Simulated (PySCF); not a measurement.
**AlH2I (SMILES [H][Al]([H])[I]): PBE/STO-3G**

What is the vertical singlet–triplet gap of AlH2I at PBE/STO-3G? Input form: a Python script.

Program for the calculation: PySCF 2.14.0.

14 further runs of the same task are left out: 1 that didn't finish, 13 set aside as unsound or not needed.

## 1. The molecule

AlH2I has 4 atoms, charge 0, and is taken as a singlet. As SMILES, `[H][Al]([H])[I]`. The shape comes from GFN2-xTB, which is rough for such elements, and wasn't checked as a minimum.

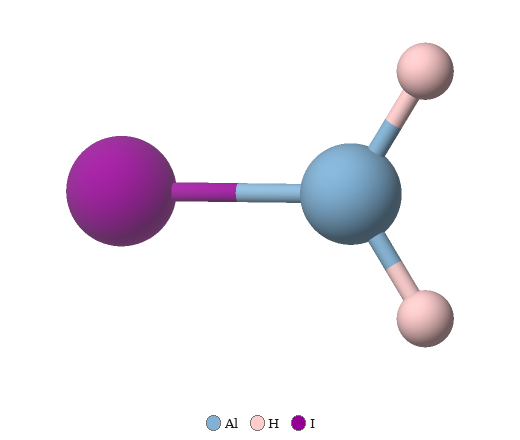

Viewed from a chosen angle; aluminium light blue, hydrogen pink, iodine purple.

## 2. A single-point energy at PBE/STO-3G

input.py reads:

```python
from pyscf import gto, dft

system = gto.M(
    atom='''
Al   0.113430   0.189630   0.001250
H    1.649170   0.216880   0.010570
H   -0.589150   1.555320  -0.022240
I   -1.173450  -1.961840   0.010420
''',
    spin=0,
    verbose=4,
    max_memory=1860,
    basis='sto-3g',
)

mf = dft.RKS(system, xc='pbe')
mf.grids.level = 5
mf.conv_tol = 1e-10
mf.kernel()
if not mf.converged:
    mf = mf.newton().run(mf.mo_coeff, mf.mo_occ)

e_final = mf.e_tot
print('E(%s) = %.9f' % ('PBE', e_final))
```

On the command line:

```sh
OMP_NUM_THREADS=1 python input.py
```

The program printed:

```text
PySCF version 2.14.0

[INPUT] num. atoms = 4
[INPUT] num. electrons = 68
[INPUT] charge = 0
[INPUT] spin (= nelec alpha-beta = 2S) = 0
[INPUT] symmetry False subgroup None
[INPUT] Mole.unit = angstrom
[INPUT] Symbol           X                Y                Z      unit          X                Y                Z       unit  Magmom
[INPUT]  1 Al     0.113430000000   0.189630000000   0.001250000000 AA    0.214351634309   0.358348765001   0.002362157656 Bohr   0.0
[INPUT]  2 H      1.649170000000   0.216880000000   0.010570000000 AA    3.116479632849   0.409843801896   0.019974405137 Bohr   0.0
[INPUT]  3 H     -0.589150000000   1.555320000000  -0.022240000000 AA   -1.113332146288   2.939128836059  -0.042027509010 Bohr   0.0
[INPUT]  4 I     -1.173450000000  -1.961840000000   0.010420000000 AA   -2.217499120871  -3.707340300217   0.019690946218 Bohr   0.0

nuclear repulsion = 170.326962369566
number of shells = 18
number of NR pGTOs = 114
number of NR cGTOs = 38
basis = sto-3g
ecp = {}

******** <class 'pyscf.dft.rks.RKS'> ********
method = RKS
initial guess = minao
damping factor = 0
level_shift factor = 0
DIIS = <class 'pyscf.scf.diis.CDIIS'>
diis_start_cycle = 1
diis_space = 8
diis_damp = 0
SCF conv_tol = 1e-10
SCF conv_tol_grad = None
SCF max_cycles = 50
direct_scf = True
direct_scf_tol = 1e-13
XC library pyscf.dft.libxc version 7.0.0
    S. Lehtola, C. Steigemann, M. J.T. Oliveira, and M. A.L. Marques.,  SoftwareX 7, 1–5 (2018)
XC functionals = pbe
    J. P. Perdew, K. Burke, and M. Ernzerhof.,  Phys. Rev. Lett. 77, 3865 (1996)
    J. P. Perdew, K. Burke, and M. Ernzerhof.,  Phys. Rev. Lett. 78, 1396 (1997)
    J. P. Perdew, K. Burke, and M. Ernzerhof.,  Phys. Rev. Lett. 77, 3865 (1996)
    J. P. Perdew, K. Burke, and M. Ernzerhof.,  Phys. Rev. Lett. 78, 1396 (1997)
radial grids:
    Treutler-Ahlrichs [JCP 102, 346 (1995); DOI:10.1063/1.469408] (M4) radial grids

becke partition: Becke, JCP 88, 2547 (1988); DOI:10.1063/1.454033
pruning grids: <function nwchem_prune>
grids dens level: 5
symmetrized grids: False
atomic radii adjust function: <function treutler_atomic_radii_adjust>
small_rho_cutoff = 0
Set gradient conv threshold to 1e-05
Initial guess from minao.
tot grids = 136952
init E= -7071.0974933721
  HOMO = -0.427031511286221  LUMO = -0.145429379158915  gap/eV = 7.66278
cycle= 1 E= -7092.71299145985  delta_E= -21.6  |g|= 0.357  |ddm|= 2.07
  HOMO = -0.0680934868350978  LUMO = 0.00311748575337617  gap/eV = 1.93775
cycle= 2 E= -7092.55417417232  delta_E= 0.159  |g|= 0.702  |ddm|= 2.52
  HOMO = -0.126807335997036  LUMO = 0.0761117402677906  gap/eV = 5.52171
cycle= 3 E= -7092.79675628844  delta_E= -0.243  |g|= 0.0192  |ddm|= 1.61
  HOMO = -0.122742132256976  LUMO = 0.0742513884248661  gap/eV = 5.36047
cycle= 4 E= -7092.79684566319  delta_E= -8.94e-05  |g|= 0.00859  |ddm|= 0.0677
  HOMO = -0.12527681158503  LUMO = 0.0745232438433754  gap/eV = 5.43684
cycle= 5 E= -7092.79690032023  delta_E= -5.47e-05  |g|= 0.00134  |ddm|= 0.0293
  HOMO = -0.12523971815257  LUMO = 0.074730274851747  gap/eV = 5.44146
cycle= 6 E= -7092.79690120921  delta_E= -8.89e-07  |g|= 3.73e-05  |ddm|= 0.0028
  HOMO = -0.125256434179613  LUMO = 0.0747360318430437  gap/eV = 5.44207
cycle= 7 E= -7092.79690121036  delta_E= -1.15e-09  |g|= 4.52e-06  |ddm|= 0.00013
  HOMO = -0.125256614172388  LUMO = 0.0747373091557456  gap/eV = 5.44211
cycle= 8 E= -7092.79690121036  delta_E= -3.64e-12  |g|= 1.31e-07  |ddm|= 1.5e-05
  HOMO = -0.125256563780828  LUMO = 0.0747372929205599  gap/eV = 5.44211
Extra cycle  E= -7092.79690121037  delta_E= -1.09e-11  |g|= 1.34e-07  |ddm|= 7.97e-07
converged SCF energy = -7092.79690121037
E(PBE) = -7092.796901210
```

It took 3.3 s on 1 thread of Arm Neoverse V1, shared host; peak memory 0.25 GiB.

## 3. The triplet at the same level

job.py reads:

```python
from pyscf import gto, dft

molecule = gto.M(
    atom='Al 0.113430 0.189630 0.001250; H 1.649170 0.216880 0.010570; H -0.589150 1.555320 -0.022240; I -1.173450 -1.961840 0.010420',
    basis='sto-3g',
    spin=2,
    verbose=4,
    max_memory=1860,
)

mf = dft.UKS(molecule)
mf.xc = 'pbe'
mf.grids.level = 5
mf.conv_tol = 1e-10
mf.kernel()
if not mf.converged:
    mf = mf.newton().run(mf.mo_coeff, mf.mo_occ)

energy = mf.e_tot
print('E(%s) = %.9f' % ('PBE', energy))
```

On the command line:

```sh
OMP_NUM_THREADS=1 python job.py
```

The program printed:

```text
PySCF version 2.14.0

[INPUT] num. atoms = 4
[INPUT] num. electrons = 68
[INPUT] charge = 0
[INPUT] spin (= nelec alpha-beta = 2S) = 2
[INPUT] symmetry False subgroup None
[INPUT] Mole.unit = angstrom
[INPUT] Symbol           X                Y                Z      unit          X                Y                Z       unit  Magmom
[INPUT]  1 Al     0.113430000000   0.189630000000   0.001250000000 AA    0.214351634309   0.358348765001   0.002362157656 Bohr   0.0
[INPUT]  2 H      1.649170000000   0.216880000000   0.010570000000 AA    3.116479632849   0.409843801896   0.019974405137 Bohr   0.0
[INPUT]  3 H     -0.589150000000   1.555320000000  -0.022240000000 AA   -1.113332146288   2.939128836059  -0.042027509010 Bohr   0.0
[INPUT]  4 I     -1.173450000000  -1.961840000000   0.010420000000 AA   -2.217499120871  -3.707340300217   0.019690946218 Bohr   0.0

nuclear repulsion = 170.326962369566
number of shells = 18
number of NR pGTOs = 114
number of NR cGTOs = 38
basis = sto-3g
ecp = {}

[... 37 lines left out ...]
[... the frontier-level lines of each cycle are left out ...]
[... 5 lines left out ...]
[... 5 lines left out ...]
[... 5 lines left out ...]
[... 5 lines left out ...]
[... 5 lines left out ...]
[... 5 lines left out ...]
[... 5 lines left out ...]
[... 5 lines left out ...]
[... 1 line left out ...]
cycle= 9 E= -7092.5601164323  delta_E= -4.02e-05  |g|= 0.00049  |ddm|= 0.0554


cycle= 10 E= -7092.56011677777  delta_E= -3.45e-07  |g|= 0.000277  |ddm|= 0.00197


cycle= 11 E= -7092.5601169311  delta_E= -1.53e-07  |g|= 6.63e-05  |ddm|= 0.000855


cycle= 12 E= -7092.56011693859  delta_E= -7.49e-09  |g|= 3.13e-05  |ddm|= 0.000178


cycle= 13 E= -7092.56011694065  delta_E= -2.05e-09  |g|= 6.09e-07  |ddm|= 0.00013


cycle= 14 E= -7092.56011694066  delta_E= -1.36e-11  |g|= 1.95e-08  |ddm|= 2.65e-06


Extra cycle  E= -7092.56011694066  delta_E= -2.73e-12  |g|= 6.08e-08  |ddm|= 1.11e-06
converged SCF energy = -7092.56011694066  <S^2> = 2.0012214  2S+1 = 3.0008142
E(PBE) = -7092.560116941
```

Run time: 7.5 s. Hardware: 1 thread of Arm Neoverse V1, shared host; peak memory 0.25 GiB.

## 4. Summary of results

At PBE/STO-3G:

```
                                        quantity           value
                           singlet: total energy  -7092.79690 Eh
                          singlet: dipole moment          2.41 D
                            singlet: HOMO energy        -3.41 eV
                            singlet: LUMO energy         2.03 eV
                          singlet: HOMO–LUMO gap         5.44 eV
                           triplet: total energy  -7092.56012 Eh
                          triplet: dipole moment          0.03 D
                                   triplet: ⟨S²⟩           2.001
vertical energy of the triplet above the singlet        6.443 eV
```

In words: At this shape the triplet lies 6.44 eV (149 kcal/mol) above the singlet. In a minimal basis such a difference can be off by several eV, whatever the method. Relativity is left out (singlet) although the molecule holds a heavy atom. Mulliken charges (triplet) run from -0.12 on H2 to +0.32 on Al1; they depend strongly on the basis. Relativity is left out (triplet) although the molecule holds a heavy atom.
